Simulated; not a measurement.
# Relaxation around As on the F site in NaF

As on the F site in NaF, a crystal with space group Fm3̄m: charge state −2, in a supercell of 54 atoms. The atoms were relaxed with PBEsol.

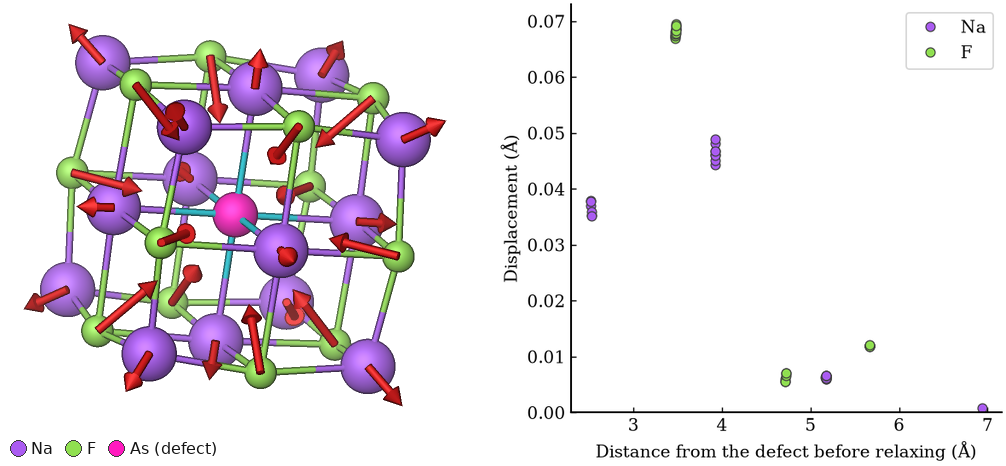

Left: the surroundings of the defect before relaxing, with arrows 22 times as long as the displacements. Right: how far each other atom moves.

The nearest neighbours of the As atom are six Na. Their distance from it grows from 2.52 to 2.56 Å on average. The largest displacement of another atom is 0.07 Å; beyond 4.9 Å, half the shortest distance between a defect and its periodic image, no atom moves by more than 0.02 Å.

Cost of the run (relaxation of atoms, from a saved state, PBEsol, spin-polarised, Na27AsF26, 54 atoms, charge -2, k-mesh 1×1×1, cutoff 420 eV): 47 s of wall time on 4 threads of Arm Neoverse V1, shared host. The earlier runs whose files it reads are not counted.
